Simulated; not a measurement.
# SiRh (Pm-3m): following an unstable mode, part 2 of 3

Aim: this structure of SiRh (Pm-3m) is to be tested for unstable modes, and one is followed downhill.

DFT PBEsol, scalar-relativistic, plane waves, PAW; PAW set soft_1.

So far, highest frequency on the path or at a solved wavevector (cm⁻¹): step 2 (response at finite wavevector) 355. Also lowest frequency on the path (cm⁻¹): step 2 -117.

## 6. Relaxation from the frozen mode

Starting from the lowest point found, all atoms and the cell are let go, so that strain and other modes of the same symmetry can join in.

Input file input.yaml:

```yaml
crystal:
  lattice:
    - [2.9472507572, 0.0, 0.0]
    - [0.0, 2.9472507572, -2.9472507572]
    - [0.0, 5.8945015144, 5.8945015144]
  atoms:
    - { symbol: Si, position: [0.5, 0.0, 0.25] }
    - { symbol: Si, position: [0.5, 0.5213922761, 0.5] }
    - { symbol: Si, position: [0.5, 0.0, 0.75] }
    - { symbol: Si, position: [0.5, 0.4786077239, 0.0] }
    - { symbol: Rh, position: [0.0, 0.966411087, 0.0] }
    - { symbol: Rh, position: [0.0, 0.5, 0.25] }
    - { symbol: Rh, position: [0.0, 0.033588913, 0.5] }
    - { symbol: Rh, position: [0.0, 0.5, 0.75] }
kpoints:
  mp_grid: { grid: [12, 8, 4] }
hamiltonian:
  xc: pbesol
  pseudopotentials: { kind: paw, paw: { folder: soft_1 }, xc_functional: pbe }
scf:
  occupations: { method: methfessel_paxton, width: 0.2 }
output:
  forces: true
  stress: true
  eigenvalues: true
relax:
  adjacent_minimum: "off"
  f_tol: 0.002
  max_steps: 120
  cell: { stress_tol: 0.03 }
```

Run with:

```
dft run input.yaml --threads 4 --pin off --max-ram 10240MiB --backend cpu --events-out ev --progress --plain --runs-dir out
```

Numbers of over 12 decimals in the logs are rounded to 6 here.

Log:

```text
[...]
Crystal: 8 atoms, lattice volume = 102.403 Å³
Basis set: ecut = 420 eV, 1999 PW (Γ), exchange–correlation on 40×60×120 points (8 copies of the dense FFT grid, shifted against one another)
Bands: 51, of which v1, the nominal top of the filled ones, is band 42 counted from 1 (41 counted from 0)
Symmetry: 8 space group operations
[...]
k-points: 105 of 384
[...]
SCF iter   1: F=—  HF=-27849.424834 eV  |F-HF|=—  |Δ(HF+E_count)|=         —  Δρ=1.17e-1  dr2=1.71e1  ethr=3.10e-3  ⟨swp⟩=7.9  Hψ=21328  notcnv=0
[...]
SCF iter   7: F=-27846.090931 eV  HF=-27846.090931 eV  |F-HF|=1.07e-8  |Δ(HF+E_count)|=   6.25e-8  S|Δr|=    0.00e0  Δρ=1.00e-5  dr2=5.71e-8  ethr=1.19e-10  ⟨swp⟩=10.4  Hψ=22820  notcnv=0
SCF 1 converged in 7 iterations: F = -27846.090931 eV  dr2 = 5.71e-8
[...]
relax step   1: F+E_penalty+E_count = -27846.09093147 eV  Δ(F+E_penalty+E_count) = +0.000e0 eV  max|allowed force component| = 4.887e-2 eV/Å  Δτ_max = 0.0000 Å  P = +0.021 GPa  Ω = 102.403 Å³  (7 SCF iters, dr2 threshold 1.00e-7 eV, accepted)
Crystal: 8 atoms, lattice volume = 102.401 Å³
Basis set: ecut = 420 eV, 1983 PW (Γ), exchange–correlation on 40×60×120 points (8 copies of the dense FFT grid, shifted against one another)
[...]
iter 1 solved again at ethr=7.39e-6 eV; its pass at ethr=3.10e-3 eV (dr2=6.21e-3 eV) is discarded
[...]
SCF iter   5: F=-27846.102641 eV  HF=-27846.102641 eV  |F-HF|=2.78e-8  |Δ(HF+E_count)|=   1.91e-7  S|Δr|=    0.00e0  Δρ=7.53e-6  dr2=5.01e-8  ethr=9.52e-10  ⟨swp⟩=6.5  Hψ=19872  notcnv=0
the search or the solves at the SCF's close seem to have found levels that the self-consistency loop had missed (the run counts 1). By its estimate they hold under 1e-12 electrons; where the run keeps them, the occupations were computed again with them
SCF 2 converged in 5 iterations: F = -27846.102641 eV  dr2 = 5.01e-8
relax step   2: F+E_penalty+E_count = -27846.10264055 eV  Δ(F+E_penalty+E_count) = -1.171e-2 eV  max|allowed force component| = 4.408e-2 eV/Å  Δτ_max = 0.0200 Å  P = +0.002 GPa  Ω = 102.401 Å³  energy of the carried Pulay correction = +6.758e-7 eV  (5 SCF iters, dr2 threshold 8.00e-7 eV, accepted)
Crystal: 8 atoms, lattice volume = 102.345 Å³
Basis set: ecut = 420 eV, 1991 PW (Γ), exchange–correlation on 40×60×120 points (8 copies of the dense FFT grid, shifted against one another)
[...]
SCF iter   5: F=-27846.175133 eV  HF=-27846.175133 eV  |F-HF|=1.59e-7  |Δ(HF+E_count)|=   1.18e-6  S|Δr|=    0.00e0  Δρ=1.90e-5  dr2=3.03e-7  ethr=9.52e-10  ⟨swp⟩=7.0  Hψ=21940  notcnv=0
SCF 3 converged in 5 iterations: F = -27846.175133 eV  dr2 = 3.03e-7
relax step   3: F+E_penalty+E_count = -27846.17513291 eV  Δ(F+E_penalty+E_count) = -7.249e-2 eV  max|allowed force component| = 5.913e-2 eV/Å  Δτ_max = 0.0428 Å  P = -0.074 GPa  Ω = 102.345 Å³  energy of the carried Pulay correction = +2.312e-5 eV  (5 SCF iters, dr2 threshold 8.00e-7 eV, accepted)
[... from here on, the SCF cycles and remarks between the steps are left out ...]
relax step   4: F+E_penalty+E_count = -27846.18170984 eV  Δ(F+E_penalty+E_count) = -6.577e-3 eV  max|allowed force component| = 1.008e-1 eV/Å  Δτ_max = 0.0573 Å  P = +0.669 GPa  Ω = 101.913 Å³  energy of the carried Pulay correction = +1.973e-4 eV  (6 SCF iters, dr2 threshold 8.00e-7 eV, accepted)
relax step   5: F+E_penalty+E_count = -27846.24428472 eV  Δ(F+E_penalty+E_count) = -6.257e-2 eV  max|allowed force component| = 4.977e-2 eV/Å  Δτ_max = 0.0113 Å  P = -0.165 GPa  Ω = 102.248 Å³  energy of the carried Pulay correction = +6.216e-5 eV  (5 SCF iters, dr2 threshold 8.00e-7 eV, accepted)
relax step   6: F+E_penalty+E_count = -27846.25313588 eV  Δ(F+E_penalty+E_count) = -8.851e-3 eV  max|allowed force component| = 3.900e-2 eV/Å  Δτ_max = 0.0088 Å  P = -0.155 GPa  Ω = 102.205 Å³  energy of the carried Pulay correction = +7.962e-5 eV  (4 SCF iters, dr2 threshold 8.00e-7 eV, accepted)
relax step   7: F+E_penalty+E_count = -27846.25402728 eV  Δ(F+E_penalty+E_count) = -8.914e-4 eV  max|allowed force component| = 1.328e-2 eV/Å  Δτ_max = 0.0116 Å  P = +0.419 GPa  Ω = 101.929 Å³  energy of the carried Pulay correction = +1.908e-4 eV  (4 SCF iters, dr2 threshold 5.38e-7 eV, accepted)
relax step   8: F+E_penalty+E_count = -27846.25413871 eV  Δ(F+E_penalty+E_count) = -1.114e-4 eV  max|allowed force component| = 4.267e-3 eV/Å  Δτ_max = 0.0088 Å  P = -0.180 GPa  Ω = 102.172 Å³  energy of the carried Pulay correction = +9.303e-5 eV  (4 SCF iters, dr2 threshold 4.81e-7 eV, accepted)
relax step   9: F+E_penalty+E_count = -27846.25426396 eV  Δ(F+E_penalty+E_count) = -1.252e-4 eV  max|allowed force component| = 4.933e-3 eV/Å  Δτ_max = 0.0043 Å  P = -0.008 GPa  Ω = 102.103 Å³  energy of the carried Pulay correction = +1.209e-4 eV  (4 SCF iters, dr2 threshold 1.39e-7 eV, accepted)
relax step  10: F+E_penalty+E_count = -27846.25427287 eV  Δ(F+E_penalty+E_count) = -8.909e-6 eV  max|allowed force component| = 4.843e-5 eV/Å  Δτ_max = 0.0012 Å  P = +0.000 GPa  Ω = 102.099 Å³  energy of the carried Pulay correction = +1.222e-4 eV  (5 SCF iters, dr2 threshold 1.52e-9 eV, accepted)
[...]
SCF iter   6: F=-27846.254479 eV  HF=-27846.254479 eV  |F-HF|=0.00e0  |Δ(HF+E_count)|=  1.09e-11  S|Δr|=    0.00e0  Δρ=2.77e-8  dr2=7.27e-13  ethr=1.00e-12  ⟨swp⟩=5.0  Hψ=20307  notcnv=0
SCF 11 converged in 6 iterations: F = -27846.254479 eV  dr2 = 7.27e-13
relax step  11: F+E_penalty+E_count = -27846.25447875 eV  Δ(F+E_penalty+E_count) = -2.059e-4 eV  max|allowed force component| = 3.323e-5 eV/Å  Δτ_max = 0.0000 Å  P = +0.006 GPa  Ω = 102.099 Å³  stress off target by 1.60e-2 GPa  SCF on the basis re-selected at this cell (its energy is not comparable with the rows above)  (6 SCF iters)
basis re-selected at this cell: Δ(F+E_penalty+E_count) = -2.059e-4 eV, ΔP = +0.006 GPa vs the last step (what re-selecting the basis moved, of the pressure what is left beyond the Pulay correction that the steps carried, after the strain that the cell walked since its last selection, with what the two solves' SCF thresholds leave and, on support functions, any second-order correction that the steps lacked; it is no m [...]
SCF converged after 6 iterations
[...]
Free energy (F): -27846.254479 eV
[...]
Internal energy: -27846.254272 eV  (E = F + TS)
E sigma→0 (E₀):  -27846.254427 eV
Entropy (-TS):   -0.000207 eV (-0.026 meV/atom)
Fermi energy:    18.852753 eV
[...]
--- Forces (eV/Å), atoms counted from 1 ---
  atom   1  Si    -0.00000000     0.00000000    -0.00000000
  atom   2  Si     0.00000000     0.00003323    -0.00003323
  atom   3  Si    -0.00000000     0.00000000     0.00000000
  atom   4  Si     0.00000000    -0.00003323     0.00003323
  atom   5  Rh     0.00000000    -0.00000097     0.00000097
  atom   6  Rh    -0.00000000     0.00000000     0.00000000
  atom   7  Rh     0.00000000     0.00000097    -0.00000097
  atom   8  Rh     0.00000000     0.00000000    -0.00000000
  max |Σ_I F_I| component: 1.01e-28 eV/Å
--- Stress (GPa, compression-positive) ---
       -0.013312       0.000000      -0.000000
        0.000000       0.015767       0.000199
       -0.000000       0.000199       0.015767
  P = ⅓ Tr σ = 0.0061 GPa (0.061 kbar)
--- Band table (eV; the first three rows and the last of 105) ---
  k-point 0: bands = [... 38 lower, 17.1072, 17.1910, 17.7225, 18.0677, 18.6362, 19.5033, 20.4476, 20.5885, ... 5 higher]
  k-point 1: bands = [... 38 lower, 17.0838, 17.1257, 17.7886, 18.0838, 18.7273, 19.3601, 20.5731, 20.6222, ... 5 higher]
  k-point 2: bands = [... 38 lower, 17.0542, 17.0542, 17.9549, 17.9549, 19.0318, 19.0318, 20.6591, 20.6591, ... 5 higher]
  k-point 104: bands = [... 38 lower, 16.6972, 16.6972, 18.4960, 18.4960, 18.8634, 18.8634, 20.3329, 20.3329, ... 5 higher]
--- Relaxed structure (10 steps of the walk, 10 accepted, 1 SCFs on fresh bases) ---
  F+E_penalty+E_count = -27846.25447875 eV   max|allowed force component| = 3.323e-5 eV/Å   (the final SCF, on the basis selected at the relaxed cell)
  cell:  # Å, volume = 102.0994 Å³
    - [2.780377, 0, 0]
    - [0, 3.047050, -3.047050]
    - [0, 6.025732, 6.025732]
  atoms:
    - { symbol: Si, position: [0.5, 0.0, 0.25] }
    - { symbol: Si, position: [0.5, 0.558389, 0.5] }
    - { symbol: Si, position: [0.5, 0.0, 0.75] }
    - { symbol: Si, position: [0.5, 0.441611, 0.0] }
    - { symbol: Rh, position: [0, 0.935076, 0.0] }
    - { symbol: Rh, position: [0, 0.500000, 0.250000] }
    - { symbol: Rh, position: [0, 0.064924, 0.5] }
    - { symbol: Rh, position: [0, 0.500000, 0.75] }
```

It took 85 s on 4 threads of Arm Neoverse V1, shared host; peak memory 0.7 GiB.

The steps of the relaxation:

| step | energy less that of the first step (eV) | largest force component (eV/Å) | pressure (GPa) | volume (Å³) |
| --- | --- | --- | --- | --- |
| 1 | 0.0000 | 0.0489 | 0.02 | 102.40 |
| 2 | -0.0117 | 0.0441 | 0.00 | 102.40 |
| 3 | -0.0842 | 0.0591 | -0.07 | 102.35 |
| 4 | -0.0908 | 0.1008 | 0.67 | 101.91 |
| 5 | -0.1534 | 0.0498 | -0.17 | 102.25 |
| 6 | -0.1622 | 0.0390 | -0.15 | 102.20 |
| 7 | -0.1631 | 0.0133 | 0.42 | 101.93 |
| 8 | -0.1632 | 0.0043 | -0.18 | 102.17 |
| 9 | -0.1633 | 0.0049 | -0.01 | 102.10 |
| 10 | -0.1633 | 0.0000 | 0.00 | 102.10 |
| 11* | -0.1635 | 0.0000 | 0.01 | 102.10 |

Relaxation steps marked * repeat the geometry before them on a plane-wave basis chosen anew for their cell, so energy and pressure can jump there.

Forces are held to the 8 operations that the run works with; a distortion that breaks them can't arise in this run.

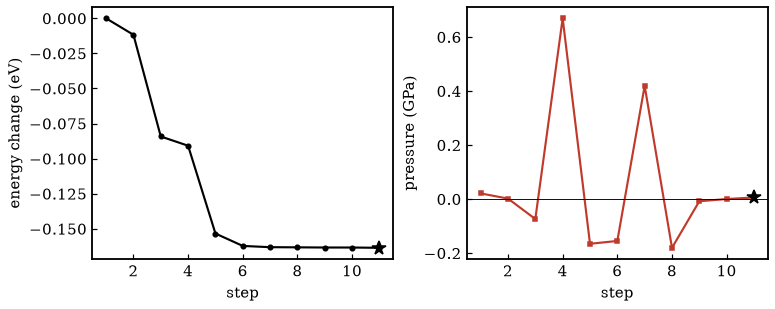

Energy and pressure along the relaxation. Stars mark steps on a basis chosen anew.

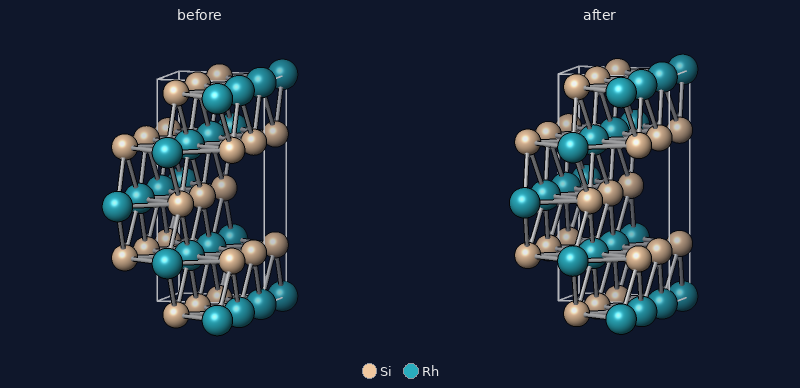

Before and after, at one scale.

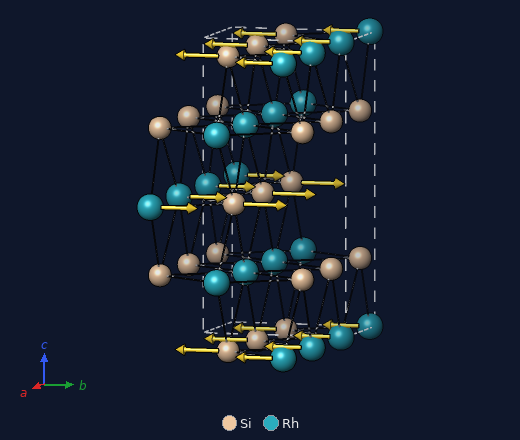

Displacements in the relaxation, exaggerated, measured against the changing cell; the longest in the cell stands for 0.16 Å. 3×1×1 cells are drawn. Some periodic images of atoms are drawn too.

| cell as run | before | after | change |
| --- | --- | --- | --- |
| a (Å) | 2.947 | 2.780 | -5.7 % |
| b (Å) | 4.168 | 4.309 | +3.4 % |
| c (Å) | 8.336 | 8.522 | +2.2 % |
| volume (Å³/atom) | 12.80 | 12.76 | -0.3 % |

The atoms that moved most (Å, as changes of fractional coordinates times the final cell):

| atom | dx | dy | dz | length |
| --- | --- | --- | --- | --- |
| Si2 | 0.000 | 0.113 | -0.113 | 0.159 |
| Si4 | 0.000 | -0.113 | 0.113 | 0.159 |
| Rh5 | 0.000 | -0.095 | 0.095 | 0.135 |
| Rh7 | 0.000 | 0.095 | -0.095 | 0.135 |

This step gave:

- pressure: 0.006074 GPa
- volume per atom: 12.76 Å³

The distorted start has space group Pmma; the relaxation ends in Pmma.

## 7. The new phase in its own primitive cell

The relaxed structure is symmetrised, reduced to its primitive cell and relaxed tightly, as its phonons need.

input.yaml, the sections that differ from step 6:

```yaml
crystal:
  lattice:
    - [8.5216719146, 0.0, 0.0]
    - [0.0, 2.7803770376, 0.0]
    - [0.0, 0.0, 4.3091787895]
  atoms:
    - { symbol: Si, position: [0.0, 0.5, 0.0] }
    - { symbol: Si, position: [0.25, 0.5, 0.5583892306] }
    - { symbol: Si, position: [0.5, 0.5, 0.0] }
    - { symbol: Si, position: [0.75, 0.5, 0.4416107694] }
    - { symbol: Rh, position: [0.75, 0.0, 0.9350759791] }
    - { symbol: Rh, position: [0.0, 0.0, 0.5] }
    - { symbol: Rh, position: [0.25, 0.0, 0.0649240209] }
    - { symbol: Rh, position: [0.5, 0.0, 0.5] }
kpoints:
  mp_grid: { grid: [4, 12, 8] }
relax:
  adjacent_minimum: "off"
  f_tol: 0.001
  max_steps: 60
  cell: { stress_tol: 0.01 }
# hamiltonian, scf, output: as in step 6
```

Log:

```text
[...]
Crystal: 8 atoms, lattice volume = 102.099 Å³
Basis set: ecut = 420 eV, 2015 PW (Γ), exchange–correlation on 120×40×60 points (8 copies of the dense FFT grid, shifted against one another)
Bands: 51, of which v1, the nominal top of the filled ones, is band 42 counted from 1 (41 counted from 0)
Symmetry: 8 space group operations
[...]
k-points: 105 of 384
[...]
- [8.522181, 0.0, 0.0]
    - [0.0, 2.780120, 0.0]
    - [0.0, 0.0, 4.309443]
  atoms:
    - { symbol: Si, position: [0.0, 0.5, 0] }
    - { symbol: Si, position: [0.25, 0.5, 0.558398] }
    - { symbol: Si, position: [0.5, 0.5, 0] }
    - { symbol: Si, position: [0.750000, 0.5, 0.441602] }
    - { symbol: Rh, position: [0.750000, 0.0, 0.935067] }
    - { symbol: Rh, position: [0, 0.0, 0.5] }
    - { symbol: Rh, position: [0.25, 0.0, 0.064933] }
    - { symbol: Rh, position: [0.5, 0.0, 0.5] }
[key lines of the parts left out:]
SCF converged after 5 iterations
Free energy (F): -27846.254482 eV
Fermi energy:    18.851877 eV
P = ⅓ Tr σ = -0.0013 GPa (-0.013 kbar)
```

Run time: 25 s. Hardware: 4 threads; peak memory 0.69 GiB; 99 s of CPU time.

Little changed from the start: no atom moved by 0.005 Å and no cell edge by 0.1 %.

This step gave:

```yaml
pressure: -0.001279 GPa
```

The largest force component left is 0.41 meV/Å and the pressure is -0.001 GPa, within the tolerances set. The cell now holds 12.76 Å³/atom.

(Continued in part 3 of 3.)

[Logs are printed without paths, hosts, clocks, repeated set-up lines and the standing remarks that a program may print on its own settings, such as how far it seeks lower states.]

[Hosts, paths, dates, database ids (printed as entryN), source tags and the programs' standing remarks are cut or masked in the printed files.]
